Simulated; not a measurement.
Run report: Sn4O, single-point calculation

Sn4O (slab, 5 atoms in the cell), computed with DFT, PBEsol, plane waves, PAW, no spin polarisation.

The structure derives from an entry of the Crystallography Open Database. Figures and captions count atoms from 1; the log counts them from 0 in places.

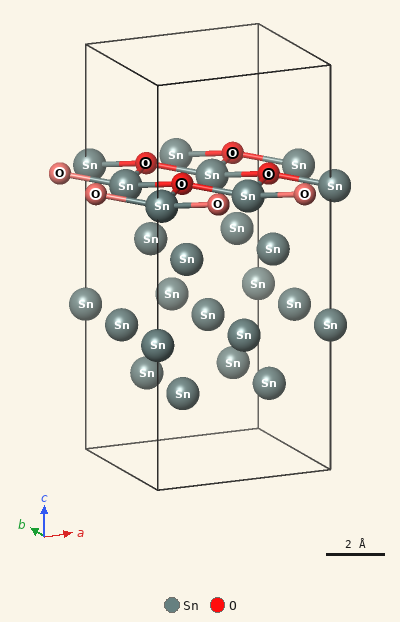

*The structure as given in the input (ball-and-stick view of the 2 × 2 repeat of the cell, with the vacuum cut short, seen slightly off an axis; neighbours outside the cell are drawn fainter).*

The input
```yaml
crystal:
  lattice:
    - [3.4135078676, 0.0, 0.0]
    - [0.3483379192, 3.3956879504, 0.0]
    - [0.0, 0.0, 25.861735772]
  atoms:
    - { symbol: Sn, position: [0.5, 0.5, 0.3286709011] }
    - { symbol: Sn, position: [0.0, 0.0, 0.4171121904] }
    - { symbol: Sn, position: [0.5775053886, 0.5775053886, 0.5120373063] }
    - { symbol: Sn, position: [0.0818554703, 0.0818554703, 0.607260467] }
    - { symbol: O, position: [0.4906031403, 0.4906031403, 0.6208874054] }
basis:
  ecutwfc: 420
kpoints:
  mp_grid: { grid: [9, 9, 1] }
hamiltonian:
  xc: pbesol
scf:
  occupations: { method: tetrahedron }
  algorithm: density_mixing
output:
  forces: true
  eigenvalues: true
efield:
  axis: 3
  dipole_correction: true
  ramp_width: 0.04
```

Hardware: 1 thread of Intel Xeon @ 2.50GHz (Skylake/Cascade Lake), 189 GiB of memory available, shared host.

Launch command:
```bash
dft run input.yaml --threads 1 --pin off --max-ram 2560MiB --backend cpu --events-out ev --progress --plain --runs-dir out
```

The program's output
```
Warning: output.forces, output.stress, relax.cell or npt_langevin: where a Kohn–Sham band that disperses or a degenerate level is filled in part under the method tetrahedron, the forces or the stress that this run publishes need not agree with its energy (scf.occupations.method in the input reference, under Limitations); prefer a smearing scheme for the forces or the stress
band count auto-derived: 39 (N_el = 62.0; filled up to band 31; 38 by the electrons, moments and atoms)
Engine: dft, x86_64-unknown-linux-gnu
Pseudopotentials: kind: paw
Pseudopotential: Sn, paw, valence charge 14, recommended cutoff 420 eV (normal), Sn.paw
Pseudopotential: O, paw, valence charge 6, recommended cutoff 420 eV (normal), O.paw
Functional definition: PBEsol
  exchange = pbesol_x
  correlation = pbesol_c
Crystal: 5 atoms, lattice volume = 299.769 Å³
Basis set: ecut = 420 eV, 5917 PW (Γ), exchange–correlation on 48×48×360 points (8 copies of the dense FFT grid, shifted against one another)
Bands: 39, of which v1, the nominal top of the filled ones, is band 31 counted from 1 (30 counted from 0)
Symmetry: 2 space group operations
Space group: Cm (ITA 8), of the structure as read, at distance tolerance 6.7e-5 Å
k-points: 25 of 81 (time reversal used)
Non-local potential: Sn, projectors of the file, l = 0: 2, l = 1: 2, l = 2: 2, l = 3: 2
Non-local potential: O, projectors of the file, l = 0: 2, l = 1: 2, l = 2: 1
PAW form: soft (Blöchl's): semilocal exchange-correlation on the pseudo side does not see the compensation charge
PAW frozen core: Sn, regenerated for the run's functional, and the local potential with it (the file was generated under x = pbe(κ = 0.804, μ = 0.2195149727645171), c = pbe(β = 0.06672455060314922))
PAW frozen core: O, regenerated for the run's functional, and the local potential with it (the file was generated under x = pbe(κ = 0.804, μ = 0.2195149727645171), c = pbe(β = 0.06672455060314922))
PAW one-centre angular grid: Sn, 590 points (default); XC on 64 Gauss nodes
PAW one-centre angular grid: O, 110 points (default); XC on 64 Gauss nodes
Initial density: superposition of atomic densities (neutral atoms: chi_scale 0, normalization atom), corrected by the library's trained network
Initial wavefunctions: pseudopotential atomic-orbital guess
Functional: x = pbesol(κ = 0.804, μ = 0.12345679012345678), c = pbesol(β = 0.046)
SCF iter   1: F=—  HF=-24358.325105 eV  |F-HF|=—  |Δ(HF+E_count)|=         —  Δρ=6.94e-3  dr2=1.70e-1  ethr=1.77e-3  p=-0.010 e·Å  D=-5.98e-3 V/Å  ΔV_dip=0.15 eV  dr2_dipole=4.54e-3  V_vac-E_F(+/−)=4.32/4.17 eV  ⟨swp⟩=8.3  Hψ=4458  notcnv=0
efield: sawtooth ramp at fractional position 0.9548 (placed from the atoms, in the widest stretch of the axis that holds none; the zero of the levels goes with the place), width 0.0400; the density the first Hamiltonian is built on has a dipole p = -0.010 e·Å; the dipole correction subtracts the counter field D = -5.98e-3 V/Å, which shifts the + side's vacuum level by +0.15 eV against the − side's; the planar-averaged density in the ramp window peaks in size at 8.1e-6 e/Å³
preconditioner: auto → none  [metal: no gap  n_scr=52 (ndim 8)  ℏωp=16.9 eV  f_vac=0.569  sad-step TF]
SCF iter   2: F=—  HF=-24358.303348 eV  |F-HF|=—  |Δ(HF+E_count)|=   2.18e-2  Δρ=4.05e-3  dr2=8.79e-2  ethr=2.74e-4  p=-0.010 e·Å  D=-6.04e-3 V/Å  ΔV_dip=0.16 eV  dr2_dipole=2.23e-2  V_vac-E_F(+/−)=4.34/4.19 eV  ⟨swp⟩=2.1  Hψ=1595  notcnv=0  defer=57  κ⁻¹=1.0e0(r=1)
SCF iter   3: F=—  HF=-24358.416364 eV  |F-HF|=—  |Δ(HF+E_count)|=   1.13e-1  Δρ=4.89e-3  dr2=3.48e0  ethr=1.42e-4  p=-0.061 e·Å  D=-3.69e-2 V/Å  ΔV_dip=0.96 eV  dr2_dipole=1.57e0  V_vac-E_F(+/−)=4.67/3.71 eV  ⟨swp⟩=4.0  Hψ=1354  notcnv=0  defer=57  κ⁻¹=4.5e-2(r=2)
SCF iter   4: F=—  HF=-24358.296789 eV  |F-HF|=—  |Δ(HF+E_count)|=   1.20e-1  Δρ=6.84e-4  dr2=8.13e-3  ethr=1.42e-4  p=-0.007 e·Å  D=-3.96e-3 V/Å  ΔV_dip=0.10 eV  dr2_dipole=2.62e-3  V_vac-E_F(+/−)=4.29/4.19 eV  ⟨swp⟩=3.0  Hψ=1372  notcnv=0  defer=56  κ⁻¹=6.3e-4(r=3)
SCF iter   5: F=—  HF=-24358.296856 eV  |F-HF|=—  |Δ(HF+E_count)|=   6.67e-5  Δρ=4.63e-4  dr2=4.58e-3  ethr=1.31e-5  p=-0.014 e·Å  D=-8.15e-3 V/Å  ΔV_dip=0.21 eV  dr2_dipole=8.46e-5  V_vac-E_F(+/−)=4.31/4.10 eV  ⟨swp⟩=3.0  Hψ=1329  notcnv=0  defer=56  κ⁻¹=1.7e-4(r=4)
SCF iter   6: F=—  HF=-24358.296799 eV  |F-HF|=—  |Δ(HF+E_count)|=   5.74e-5  Δρ=3.61e-4  dr2=3.69e-3  ethr=7.39e-6  p=-0.015 e·Å  D=-9.33e-3 V/Å  ΔV_dip=0.24 eV  dr2_dipole=2.68e-4  V_vac-E_F(+/−)=4.38/4.13 eV  ⟨swp⟩=2.9  Hψ=1203  notcnv=0  defer=56  κ⁻¹=8.2e-5(r=5)
SCF iter   7: F=—  HF=-24358.296416 eV  |F-HF|=—  |Δ(HF+E_count)|=   3.83e-4  Δρ=9.42e-5  dr2=5.76e-5  ethr=5.96e-6  p=-0.013 e·Å  D=-8.13e-3 V/Å  ΔV_dip=0.21 eV  dr2_dipole=1.18e-6  V_vac-E_F(+/−)=4.33/4.12 eV  ⟨swp⟩=2.1  Hψ=1121  notcnv=0  defer=56  κ⁻¹=8.8e-6(r=6)
SCF iter   8: F=—  HF=-24358.296436 eV  |F-HF|=—  |Δ(HF+E_count)|=   2.00e-5  Δρ=3.57e-5  dr2=6.49e-6  ethr=9.29e-8  p=-0.014 e·Å  D=-8.54e-3 V/Å  ΔV_dip=0.22 eV  dr2_dipole=5.31e-7  V_vac-E_F(+/−)=4.33/4.11 eV  ⟨swp⟩=4.2  Hψ=2196  notcnv=0  defer=56  κ⁻¹=1.6e-6(r=7)
SCF iter   9: F=—  HF=-24358.296444 eV  |F-HF|=—  |Δ(HF+E_count)|=   8.55e-6  Δρ=9.42e-6  dr2=2.26e-7  ethr=1.05e-8  p=-0.014 e·Å  D=-8.57e-3 V/Å  ΔV_dip=0.22 eV  dr2_dipole=4.85e-10  V_vac-E_F(+/−)=4.34/4.11 eV  ⟨swp⟩=4.6  Hψ=1775  notcnv=0  defer=56  κ⁻¹=4.7e-8(r=8)
iter 10 met the thresholds in force, and the SCF goes on: an eigenvalue changes by 20.20 meV, over its tolerance of 10.00 meV (output.eigenvalues, Limitations)
SCF iter  10: F=-24358.296446 eV  HF=-24358.296446 eV  |F-HF|=7.30e-8  |Δ(HF+E_count)|=   1.70e-6  Δρ=2.81e-6  dr2=1.87e-8  ethr=1.61e-10  p=-0.014 e·Å  D=-8.60e-3 V/Å  ΔV_dip=0.22 eV  dr2_dipole=5.43e-11  V_vac-E_F(+/−)=4.34/4.11 eV  ⟨swp⟩=9.8  Hψ=4305  notcnv=0  κ⁻¹=7.2e-9(r=8)
iter 11 met the thresholds in force, and the SCF goes on: an eigenvalue changes by 20.20 meV, over its tolerance of 10.00 meV (output.eigenvalues, Limitations)
SCF iter  11: F=-24358.296446 eV  HF=-24358.296446 eV  |F-HF|=1.14e-9  |Δ(HF+E_count)|=   5.62e-9  Δρ=8.03e-7  dr2=1.12e-9  ethr=3.01e-11  p=-0.014 e·Å  D=-8.60e-3 V/Å  ΔV_dip=0.22 eV  dr2_dipole=5.87e-11  V_vac-E_F(+/−)=4.34/4.11 eV  ⟨swp⟩=2.8  Hψ=3712  notcnv=0
Mixer restart at iter 11: flushing history
SCF iter  12: F=-24358.296446 eV  HF=-24358.296446 eV  |F-HF|=2.90e-7  |Δ(HF+E_count)|=   1.36e-7  Δρ=1.39e-6  dr2=1.97e-7  ethr=1.81e-12  p=-0.014 e·Å  D=-8.61e-3 V/Å  ΔV_dip=0.22 eV  dr2_dipole=9.55e-8  V_vac-E_F(+/−)=4.34/4.11 eV  ⟨swp⟩=4.3  Hψ=2070  notcnv=0  defer=56  κ⁻¹=1.0e0(r=1)
SCF iter  13: F=-24358.296446 eV  HF=-24358.296446 eV  |F-HF|=7.07e-9  |Δ(HF+E_count)|=   3.45e-7  Δρ=3.11e-7  dr2=5.00e-9  ethr=1.81e-12  p=-0.014 e·Å  D=-8.60e-3 V/Å  ΔV_dip=0.22 eV  dr2_dipole=2.18e-9  V_vac-E_F(+/−)=4.34/4.11 eV  ⟨swp⟩=1.0  Hψ=3024  notcnv=0
SCF 1 converged in 13 iterations: F = -24358.296446 eV  dr2 = 5.00e-9
  greatest PAW one-centre occupation: 0.993 electrons in one spin orbital (limit 2), on the Sn atom at site 3 (counted from 0), in its partial waves of l = 2
```

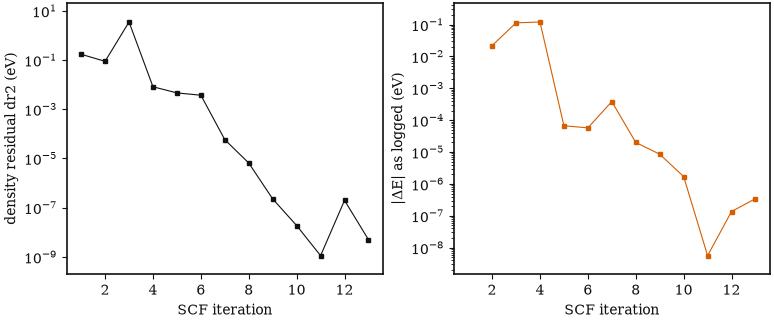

*Convergence of the self-consistent field: density residual dr2 and size of the energy change against the SCF iteration.*

The residual falls unevenly and jumps up by a factor of two or more 2 times on the way down.

```
SCF converged after 13 iterations
Stability not checked: this state was not tested for a lower state beside it, because cold or Methfessel-Paxton smearing, or corrected tetrahedra, fill the levels in a way that the test cannot read (fill_not_monotonic; see scf.lower_state_search)
an eigenvalue changed by more than its tolerance at an iteration that met the thresholds in force, so the SCF went on 2 times, its first undamped step at iteration 11: the last check found none over its tolerance
Free energy (F): -24358.296446 eV
Harris-Foulkes:  -24358.296446 eV  (|F-HF|=7.07e-9)
Internal energy: -24358.296446 eV  (E = F + TS)
E sigma→0 (E₀):  -24358.296446 eV
Fermi energy:    1.468964 eV
Dipole field:    D = -0.008647 V/Å  (p = -0.014325 e·Å, saw-weighted, corrected)
Work function:   Φ+ = 4.3376 eV   Φ− = 4.1140 eV
Levels:          The Fermi level and band energies are counted from a zero that moves with the ramp; work functions are not
--- Per-component energies (eV) ---
  E_band       = -889.307432
  E_kinetic    = 916.110835
  E_local      = -53314.849681  (includes V_loc(G=0)·N_el)
  E_nonlocal   = -75.266428
  E_hartree    = 26753.252385
  E_xc         = -1589.656809
  E_vxc        = -479.995159  (∫ρ·V_xc dr)
  E_paw        = -16404.821386  (= ΣΔE_a)
  E_vpaw       = -1441.898896  (= ΣTr[D̂ρ^β])
  E_aug_tail   = 0.002323  (compensation charges beyond the density's cutoff)
  E_efield     = 0.000062  (sawtooth field / dipole correction)
  E_vefield    = 0.089608  (∫n·V_field dr)
  E_ewald      = 19355.757606
  E_core_change = 1.174647  (= ΣΔE_core)
  E_smearing   = -0.000000  (= −TS)
  E_closure    = 0.000000  (closes the sum)
  Σ components = -24358.296446   (vs F -24358.296446, Δ=0.00e0)
--- Forces (eV/Å), atoms counted from 1 ---
  atom   1  Sn    -0.01105019    -0.00997462     0.22758559
  atom   2  Sn     0.00852763     0.00769760    -0.23664372
  atom   3  Sn     0.01349932     0.01218536    -0.03102914
  atom   4  Sn     0.01675913     0.01512788     0.01067079
  atom   5  O     -0.02773411    -0.02503462     0.02942485
  max |Σ_I F_I| component: 8.37e-6 eV/Å
--- Band table (eV; the first three rows and the last of 25) ---
  k-point 0: bands = ["-20.1765", "-20.0817", "-20.0566", "-20.0434", "-20.0345", "-20.0245", "-20.0047", "-20.0001", "-19.9937", "-19.9774", "-19.9630", "-19.9508", "-19.9146", "-19.9026", "-19.8925", "-19.8917", "-19.8715", "-19.8604", "-19.8507", "-19.8273", "-16.8621", "-9.1285", "-7.8146", "-5.7264", "-3.7184", "-2.5090", "-2.4219", "-2.0860", "-0.2129", "2.4917", "3.7017", "4.2334", "4.3780", "4.9817", "5.3433", "5.6266", "5.6931", "6.4691", "6.7295"]
  k-point 1: bands = ["-20.1662", "-20.0712", "-20.0481", "-20.0387", "-20.0325", "-20.0199", "-20.0100", "-19.9953", "-19.9869", "-19.9726", "-19.9632", "-19.9510", "-19.9195", "-19.9045", "-19.8968", "-19.8895", "-19.8740", "-19.8688", "-19.8539", "-19.8317", "-16.8219", "-8.9643", "-7.6681", "-5.6539", "-4.0922", "-2.6663", "-2.2874", "-1.5168", "-0.0681", "1.9017", "3.0518", "3.3992", "4.1851", "4.7534", "5.2448", "5.5217", "5.8648", "5.9960", "6.7134"]
  k-point 2: bands = ["-20.1453", "-20.0540", "-20.0429", "-20.0310", "-20.0173", "-20.0153", "-20.0028", "-19.9871", "-19.9826", "-19.9641", "-19.9549", "-19.9487", "-19.9290", "-19.9103", "-19.8971", "-19.8893", "-19.8817", "-19.8784", "-19.8625", "-19.8385", "-16.7164", "-8.4747", "-7.2541", "-5.6414", "-4.5423", "-2.4898", "-2.1728", "-0.7281", "-0.0818", "0.4178", "1.2862", "3.1850", "3.3754", "4.5856", "5.1417", "5.5448", "5.9845", "6.1752", "6.3940"]
  k-point 24: bands = ["-20.3037", "-20.0850", "-20.0799", "-20.0381", "-20.0256", "-20.0215", "-20.0077", "-19.9995", "-19.9616", "-19.9456", "-19.9290", "-19.9034", "-19.8984", "-19.8826", "-19.8680", "-19.8600", "-19.8424", "-19.8383", "-19.8256", "-19.7778", "-15.8955", "-5.4551", "-4.5223", "-3.8904", "-3.6931", "-3.4085", "-2.1005", "-1.6165", "-1.3283", "-0.5661", "-0.0122", "0.0996", "1.5427", "1.7601", "2.7549", "3.0043", "3.5983", "4.2258", "5.7322"]
```

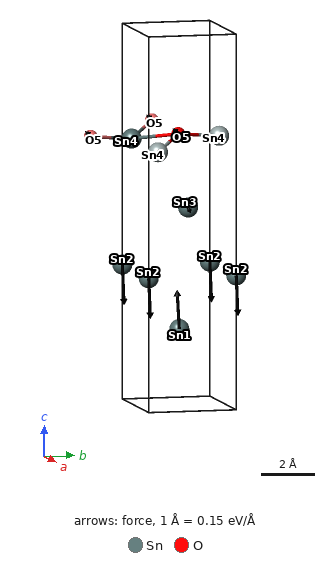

*Forces on the atoms as black arrows (ball-and-stick view of the cell of the calculation, with the vacuum cut short, seen slightly off an axis; neighbours outside the cell are drawn fainter; atoms are numbered from 1 in the order of the input).*

The largest act on Sn2 (0.24 eV/Å); Sn1 (0.23 eV/Å). The geometry is not a stationary point of this energy.

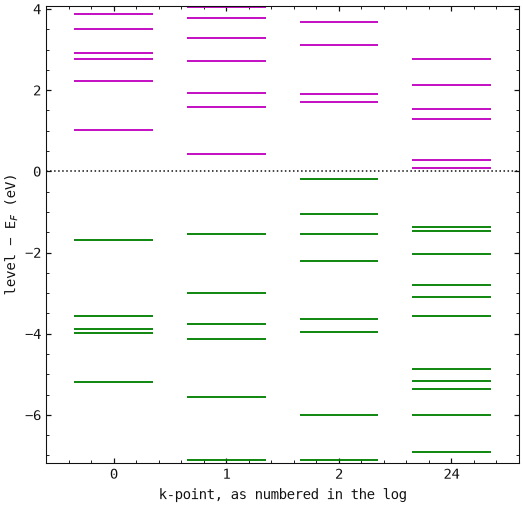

*Kohn–Sham levels near the Fermi level (dotted) at the few k-points that the log prints; levels within 0.02 eV of each other stand side by side.*

The system is metallic on the full mesh.

Key numbers

| quantity | value |
| --- | --- |
| outcome | converged |
| electrons treated | 62 |
| free energy | −24358.2964 eV |
| Fermi energy | 1.469 eV |
| gap on the k-point mesh | none (metallic) |
| largest force (length of the vector) | 0.237 eV/Å |
| wall time | 72 s |
| peak memory | 0.55 GiB |

Remarks

Settings chosen away from the usual ones: scf.algorithm set to density_mixing; scf.occupations.width removed; scf.occupations.method set to tetrahedron (from gaussian). The program warns: forces and stress from tetrahedron occupations may miss the slope of the energy.
